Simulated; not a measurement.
# V_N-Sr_Al (+2) in a 72-atom cell of AlN (P6_3mc), part 2 of 2

One charge state (+2) of a complex in AlN (P6_3mc), run in a cell of 72 host atoms with 1 site emptied and Sr put on another atom's site.

Plane-wave PAW DFT, r2SCAN; relaxation and single points of a defect supercell at fixed charge in a uniform background.

So far: The structure; Geometry, r2SCAN.

### 2. Geometry, r2SCAN (continued)

Level of this step: plane-wave PAW DFT, r2SCAN; relaxation of all atoms of a defect supercell at fixed charge in a uniform background; PAW set soft_1.

Relaxation path:

```csv
step,energy less that of the first step (eV),largest force component (eV/Å)
1,0.0000,10.5075
2,-6.0535,4.5131
3,-8.1155,0.7800
4,-8.2921,0.5070
5,-8.4103,0.4433
6,-8.4785,0.2485
7,-8.4671,0.5572
8,-8.5085,0.0967
9,-8.4968,0.3366
10,-8.5127,0.0178
```

Relaxation steps 7, 9 were tried and not accepted.

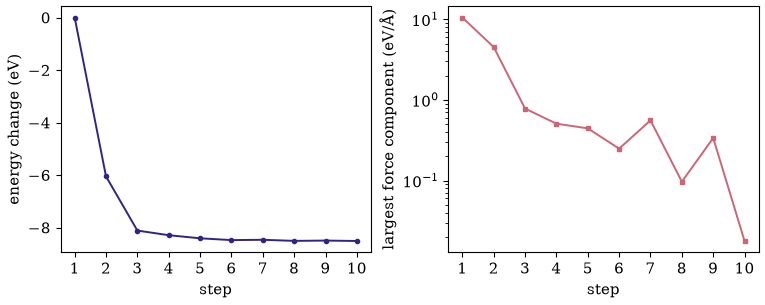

Energy and largest force along the relaxation.

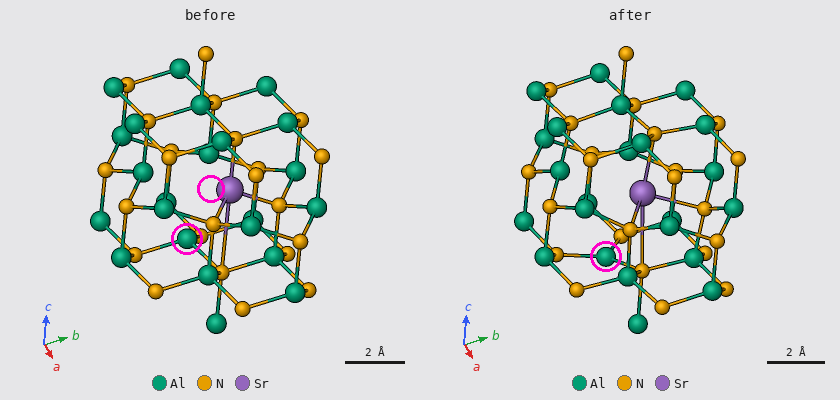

Before and after: the atoms that start within 5 Å of the centre. Al33, which moves most, is ringed if it is among them. A ring with no atom in it marks the empty centre.

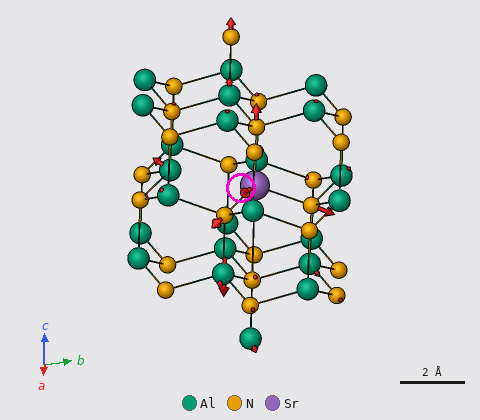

Displacements in the relaxation from the typed sites near the centre, exaggerated, the mean shift taken out; the longest in the cell stands for 0.70 Å. A ring marks the centre wherever it is empty.

The atoms that moved most (Å, from the sites as typed, ahead of the random displacement, the mean shift of all atoms taken out):

| atom | dx | dy | dz | length |
| --- | --- | --- | --- | --- |
| Al33 | 0.001 | -0.001 | -0.705 | 0.705 |
| Sr57 | -0.294 | -0.150 | -0.202 | 0.387 |
| N66 | -0.019 | 0.300 | -0.117 | 0.323 |
| N63 | -0.019 | -0.012 | 0.297 | 0.298 |
| N58 | 0.226 | -0.153 | -0.110 | 0.294 |
| N38 | -0.018 | -0.008 | 0.224 | 0.225 |
| Al34 | -0.192 | 0.030 | 0.109 | 0.223 |
| Al26 | -0.064 | -0.184 | 0.108 | 0.223 |

The largest force component ends at 0.0178 eV/Å, within the tolerance of 0.02 eV/Å. The energy fell by 8.51 eV, counted from the randomly displaced start.

The atoms nearest to the centre after the run:

```csv
atom,distance (Å)
Sr57,0.576
Al34,2.597
Al26,2.600
N63,2.643
N58,2.658
N66,2.683
N59,2.906
Al33,3.032
Al36,3.074
```

### 3. Single point on the relaxed structure

The relaxed structure is kept and the sampling changed to a 2×2×2 shifted mesh. This run also reports how far each state near the gap is spread, and the spin density at the nuclei.

The sampling is now a 2×2×2 shifted mesh.

qp2_M2.point/input.yaml

```yaml
crystal:
  checkpoint: "../qp2_M2.relax.run"
  host: checkpoint
total_charge: 2
basis:
  ecutwfc: 500
  xc_grid: 2
hamiltonian:
  xc: r2scan
  pseudopotentials: { kind: paw, paw: { folder: soft_1 } }
kpoints:
  mp_grid: { grid: [2, 2, 2], shift: [0.5, 0.5, 0.5] }
magnetization:
  spin_polarized: true
  initial_magnetization: 2
  spin_locking: { lock_magnetization: hard }
scf:
  occupations: { method: fermi_dirac, width: 0.01 }
  max_iter: 60
output:
  forces: true
  eigenvalues: true
  charged_corrections:
    epsilon: [4.49, 4.49, 4.72]
    static_epsilon: [8.15, 8.15, 9.65]
    defect_position: [0.666667, 0.5, 0.47]
  eigenstates: { localisation: true }
  populations: true
  efg: {}
checkpoint:
  read: "../qp2_M2.relax.run"
  write: "../qp2_M2.point.run"
  compress: false
  write_wavefunctions: false
  write_every: 100000
```

Started as:

```
> dft run input.yaml --threads 4 --pin off --max-ram 15073MiB --backend cpu --events-out ev --progress --plain --runs-dir out
```

Numbers of over 12 decimals in the logs are rounded to 6 here.

What it wrote:

```text
[...]
crystal.checkpoint: the structure is that of <dir>, a `relax` run, at its step 10: its result, under r2scan at a charge of 2 e; 71 atoms read, 0 with a starting moment; crystal.structure_sha256 for this input is
Sr: output.efg is read without spin–orbit coupling, which moves field gradients at and beside such atoms by some per cent and up to a factor of two; PAW files take it under magnetization.noncollinear and magnetization.spin_orbit
[...]
Crystal: 71 atoms, lattice volume = 748.907 Å³
Basis set: ecut = 500 eV, 18913 PW (Γ), exchange–correlation on 144×144×150 points (8 copies of the dense FFT grid, shifted against one another)
Bands: 216, of which v1, the nominal top of the filled ones, is band 144 counted from 1 (143 counted from 0)
Symmetry: 1 space group operations
[...]
k-points: 4 of 8 (time reversal used)
[...]
Stability of the state it starts from, as read at its close in the collinear treatment: not read, because the mixer in use, unlike msr1, does not test its closes by its own steps (another_mixer); its run was given moments
Starting moments: Σ|m| = 2 μB on 71 of 71 sites; this step starts from the density that it was given
[...]
SCF iter  11: F=-36063.967598 eV  HF=-36063.967598 eV  |F-HF|=1.12e-8  |Δ(HF+E_count)|=   1.01e-8  Δρ=1.05e-6 (↑1.02e-6 ↓1.05e-6)  dr2=2.06e-8  dr2_τ=1.80e-10  dr2_m=9.28e-10  M=2.000 μB ∫|m|=2.182 μB  ethr=3.47e-11  ⟨swp⟩=7.4  Hψ=6694  notcnv=0
SCF 1 converged in 11 iterations: F = -36063.967598 eV  dr2 = 2.06e-8
[...]
this state was not tested for a lower state beside it, because the mixer in use, unlike msr1, does not test its closes by its own steps (another_mixer; see scf.mixing.algorithm and scf.lower_state_search)
SCF converged after 11 iterations
Magnetization: 2.0000 μB (145.0000 up, 143.0000 down)
Absolute magnetization: 2.1868 μB (∫|ρ↑−ρ↓|, with the PAW one-centre terms)
[...]
Per-site moments (μB) at R_I (Å): [(-0.000175058, 0.774268), (-0.000571905, 0.775397), (0.051780, 0.745144), [... 68 left out ...]
Free energy (F): -36063.967598 eV
[...]
Internal energy: -36063.967598 eV  (E = F + TS)
E sigma→0 (E₀):  -36063.967598 eV
Fermi energy:    7.936694 (↑ 9.790548, ↓ 7.399988) eV
[...]
--- Forces (eV/Å), atoms counted from 1 ---
  atom   1  Al     0.02027847    -0.02385266    -0.03704112
  atom   2  Al    -0.05517938     0.02014408    -0.01603496
  [... 23 atoms left out ...]
  atom  26  Al     0.04460279     0.01895511     0.01613661
  [... 6 atoms left out ...]
  atom  33  Al     0.02882935    -0.02439817    -0.00934577
  atom  34  Al    -0.05228880     0.04125920    -0.01937518
  [... 1 atom left out ...]
  atom  36  Al     0.02876893    -0.01449915    -0.02733438
  [... 5 atoms left out ...]
  atom  42  N      0.03417751    -0.02412065     0.02559662
  [... 14 atoms left out ...]
  atom  57  Sr     0.02621739    -0.04520217     0.03409219
  atom  58  N      0.06270626    -0.03990918     0.01151404
  atom  59  N     -0.05288518     0.00899537    -0.02975768
  [... 3 atoms left out ...]
  atom  63  N     -0.03944191     0.03041485     0.06319626
  [... 2 atoms left out ...]
  atom  66  N     -0.01818392     0.03218371    -0.01804142
  [... 5 atoms left out ...]
  max |Σ_I F_I| component: 1.21e-2 eV/Å
--- PAW observables at the nuclei: V_zz in 10²¹ V/m², potentials from the cell's mean, atoms counted from 1 ---
  [... 50 lines on atoms farther from the defect left out ...]
  atom  26  Al V_zz =    +6.120676   η = 0.3407   by run symmetry: allowed
            electrostatic potential = -1230.543302 V   contact ρ = 10109.758320 e/Å³   contact ρ_s (e/Å³): all electrons +0.820856, valence +0.779939
  [... 12 lines on atoms farther from the defect left out ...]
  atom  33  Al V_zz =    +6.569524   η = 0.0935   by run symmetry: allowed
[...]
atom  34  Al V_zz =    +6.089849   η = 0.3578   by run symmetry: allowed
[...]
atom  36  Al V_zz =    -2.051170   η = 0.7531   by run symmetry: allowed
[...]
atom  42  N  V_zz =    +1.455526   η = 0.5159   by run symmetry: allowed
[...]
atom  57  Sr V_zz =    -5.509279   η = 0.5276   by run symmetry: allowed
[...]
atom  58  N  V_zz =    +3.125886   η = 0.1658   by run symmetry: allowed
[...]
atom  59  N  V_zz =    +0.684176   η = 0.5470   by run symmetry: allowed
[...]
atom  63  N  V_zz =    -1.429468   η = 0.3452   by run symmetry: allowed
[...]
atom  66  N  V_zz =    +4.149169   η = 0.1273   by run symmetry: allowed
[...]
F Makov-Payne    = n/a  (the rows are of the electrons' constant alone; dft place-levels tells what screens the charge)
[...]
--- Band table (eV; the first three rows and the last of 8) ---
[...]
[... further k-points left out ...]
--- Löwdin populations: 71 sites ---
  site symbol       q [e]    m [muB]
     0     Al      1.8279    -0.0030
     1     Al      1.8216    -0.0090
  [... 23 atoms left out ...]
    25     Al      2.0669     0.2772
  [... 6 atoms left out ...]
    32     Al      1.9006     0.0236
    33     Al      2.0705     0.2774
  [... 1 atom left out ...]
    35     Al      1.8936    -0.0039
  [... 5 atoms left out ...]
    41      N      6.0381     0.0161
  [... 14 atoms left out ...]
    56     Sr      8.0946     0.0769
    57      N      6.0345     0.3610
    58      N      6.0551     0.0175
  [... 3 atoms left out ...]
    62      N      6.1501     0.0075
  [... 2 atoms left out ...]
    65      N      6.0018     0.4326
  [... 5 atoms left out ...]
  spilling = 0.009016 (of n_electrons = 288.000000)
```

It took 3.4 min on 4 threads of Arm Neoverse V2, shared host; peak memory 4.6 GiB.

Under r2SCAN at a 2×2×2 shifted mesh the largest force component on this structure is 0.07 eV/Å.

From eigenstates.tsv, first k-point; energies on the run's zero. The participation number counts the atoms that a state is spread over, of 71; bands count from 0.

| spin | band | energy (eV) | occupation | participation | largest share on | share |
| --- | --- | --- | --- | --- | --- | --- |
| down | 137 | 6.568 | 1.00 | 41.1 | N15 | 0.04 |
| down | 138 | 6.630 | 1.00 | 38.6 | N23 | 0.05 |
| down | 139 | 6.720 | 1.00 | 36.2 | N54 | 0.06 |
| down | 140 | 6.755 | 1.00 | 34.6 | N19 | 0.06 |
| down | 141 | 7.132 | 1.00 | 9.2 | N66 | 0.22 |
| down | 142 | 7.221 | 1.00 | 5.9 | N63 | 0.38 |
| down | 143 | 7.596 | 0.00 | 5.3 | N66 | 0.30 |
| down | 144 | 10.151 | 0.00 | 8.2 | Al34 | 0.22 |
| down | 145 | 12.034 | 0.00 | 13.2 | Sr57 | 0.21 |
| down | 146 | 12.107 | 0.00 | 10.7 | Sr57 | 0.20 |
| down | 147 | 12.857 | 0.00 | 23.8 | Sr57 | 0.17 |
| up | 139 | 6.587 | 1.00 | 35.3 | N58 | 0.07 |
| up | 140 | 6.684 | 1.00 | 33.6 | N58 | 0.08 |
| up | 141 | 6.736 | 1.00 | 32.0 | N58 | 0.09 |
| up | 142 | 6.779 | 1.00 | 35.6 | N58 | 0.05 |
| up | 143 | 7.189 | 1.00 | 4.1 | N63 | 0.47 |
| up | 144 | 8.292 | 1.00 | 8.5 | Al34 | 0.21 |
| up | 145 | 11.343 | 0.00 | 7.6 | Al26 | 0.21 |
| up | 146 | 11.734 | 0.00 | 11.0 | Sr57 | 0.22 |
| up | 147 | 12.813 | 0.00 | 21.6 | Sr57 | 0.18 |
| up | 148 | 12.842 | 0.00 | 40.5 | Al34 | 0.07 |
| up | 149 | 12.998 | 0.00 | 30.5 | Sr57 | 0.13 |

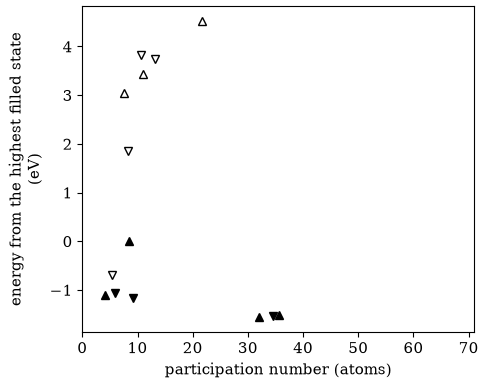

States next to the filling edge at the first k-point: energy against spread. Filled marks are occupied, open marks empty; triangles up and down are the spins.

Under r2SCAN at the first k-point of a 2×2×2 shifted mesh, the highest filled state is spin up, spread over 9 of 71 atoms, and the lowest empty one, 0.70 eV below it, is spin down, spread over 5 of 71 atoms.

Löwdin populations of the atoms near the centre, and their excess over far atoms of the same element, which can also hold differences between inequivalent host sites (the log counts sites from 0):

```
atom  distance from the centre (Å)  electrons  excess
Sr57                          0.58      8.095       -
Al34                          2.60      2.070   0.228
Al26                          2.60      2.067   0.224
 N63                          2.64      6.150   0.093
 N58                          2.66      6.034  -0.023
 N66                          2.68      6.002  -0.056
 N59                          2.91      6.055  -0.002
Al33                          3.03      1.901   0.058
```

The largest moments in the atoms' spheres: N66 0.29, N58 0.24, N50 0.12, Sr57 0.07, N3 0.05, N11 0.05 μB.

Contact couplings A = (2/3) μ0 ge μB gN μN ρs / (2S h), for each element's most abundant magnetic isotope:

```
atom  isotope  distance from the centre (Å)  contact spin density (e/Å³)  A (MHz)
Al34     27Al                          2.60                        0.828     71.5
Al26     27Al                          2.60                        0.821     70.9
Sr57     87Sr                          0.58                         4.70    -67.7
Al65     27Al                          3.30                       -0.155    -13.3
Al49     27Al                          3.30                       -0.137    -11.8
 N66      14N                          2.68                        0.393      9.4
 N58      14N                          2.66                        0.321      7.7
Al64     27Al                          3.35                      -0.0849     -7.3
Al41     27Al                          5.00                       0.0792      6.8
Al56     27Al                          3.34                      -0.0728     -6.3
```

From the caveats of place-levels on the r2SCAN run of this state at a 2×2×2 shifted mesh, each cut to its opening words:

- charge +2 (2 μB): it parts from the run at its places by a charge that spreads by about 2 Å along one vector (1.4 Å or more is wide), by its potential at epsilon [4.49, 4.49, [...]
- charge +2 (2 μB): its alignment with the host at atomic sites is doubtful: the mean over the far sites moves by -0.1092 eV from their farther parts to their nearer, more than [...]
- charge +2 (2 μB): the far atoms show a dipole or second moment of the defect's charge, for which the correction takes or leaves out 0.152 eV: further moments aren't read, and [...]
- charge +2 (2 μB): its moments are held at its close (magnetization.spin_locking), by a field of 0.357 eV a Bohr magneton, and its energy and levels are of the state that this [...]
- charge +2 (2 μB): flagged: stability check not made

### 4. Summary of results

- charge: +2
- total moment: 2.00 μB, locked in the input
- energy over the lowest state of this charge, uncorrected: 1.66 eV
- energy gained in the first finished relaxation of this state as set up: 8.51 eV, from the randomly displaced start
- largest displacement from the ideal sites: 0.70 Å
- atoms nearest to the centre: Sr 0.58, Al 2.60, Al 2.60, N 2.64, N 2.66, N 2.68 Å
- correction by place-levels, image charge and alignment (r2SCAN): 1.16 eV
- highest filled state at the first k-point: spin up, spread over 9 of 71 atoms
- lowest empty state at the first k-point: 0.70 eV below it, spin down, spread over 5 of 71 atoms
- largest contact hyperfine coupling: 71 MHz (27Al, Al34)

What this shows: At charge +2 the cell relaxes by 8.51 eV from its start (a figure that depends in part on that start) in its first finished relaxation; after the last one (r2SCAN) atoms stand up to 0.70 Å from the ideal sites; at the first k-point the highest filled state is spread over 9 of 71 atoms and the lowest empty one lies 0.70 eV below it. place-levels (r2SCAN) holds charge +2 at 0 μB (lowest) and 2 μB (1.69 eV over the lowest), and puts (+3/+2) at -0.26 eV (with band filling) and (+2/+1) at 1.50 eV above the valence top, with a gap of 4.88 eV. Another run of this charge, with another spin or start, lies 1.66 eV lower under r2SCAN at a 2×2×2 shifted mesh, so this is not the ground state. The energy fell by 8.513 eV from the randomly displaced start; against the sites as typed, Al33 ends farthest off, by 0.70 Å, once the mean shift is taken out. What this leaves open: r2SCAN makes the gap too small and tends to spread out bound carriers.

[Logs are printed without paths, hosts, clocks, repeated set-up lines and the standing remarks that a program may print on its own settings, such as how far it seeks lower states.]

[Hosts, paths, dates, database ids (printed as entryN), source tags and the programs' standing remarks are cut or masked in the printed files.]

[A defect's name tells the site on which it was built; relaxed atoms can leave that site.]

[For some hosts the program warned that the k-mesh of the response run may be too coarse for force constants and the static dielectric constant; such warnings are not shown here.]
